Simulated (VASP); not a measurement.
# Bands of SnAu along high-symmetry lines

SnAu in the hexagonal space group P6₃/mmc, with a = 4.323 Å and c = 5.523 Å. The plot shows bands computed with r²SCAN in VASP (8 × 8 × 6 k-points). Zero is the Fermi level.

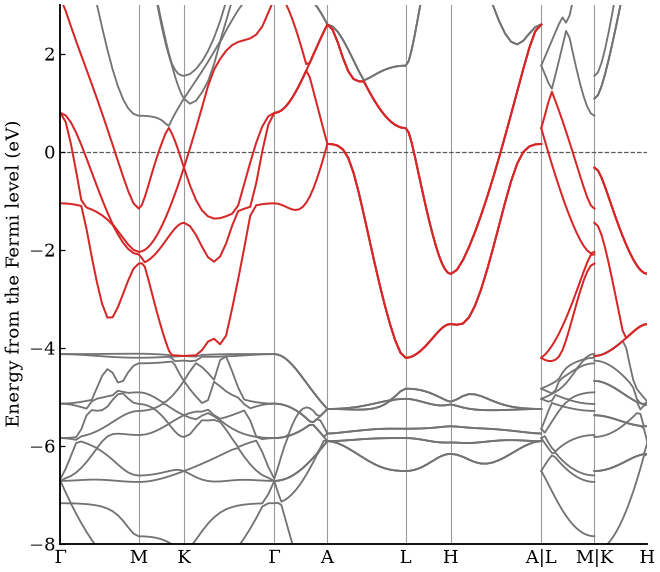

Four bands cross the Fermi level on these lines, so there is no gap. The lowest of them runs from −4.27 eV between L and M (about 20 % of the way from L) to 0.16 eV at A. Another, higher up, runs from −4.21 eV at L to 1.65 eV between A and Γ (about 40 % of the way from A). The run leaves out spin–orbit coupling, which for Au and Sn splits and shifts bands noticeably.

Measured cost: 2.1 min on 4 MPI ranks of Intel Xeon 6975P-C (Granite Rapids), shared host (VASP, SCF and bands, r2SCAN, SnAu, 4 atoms, k-mesh 8×8×6, cutoff 400 eV).
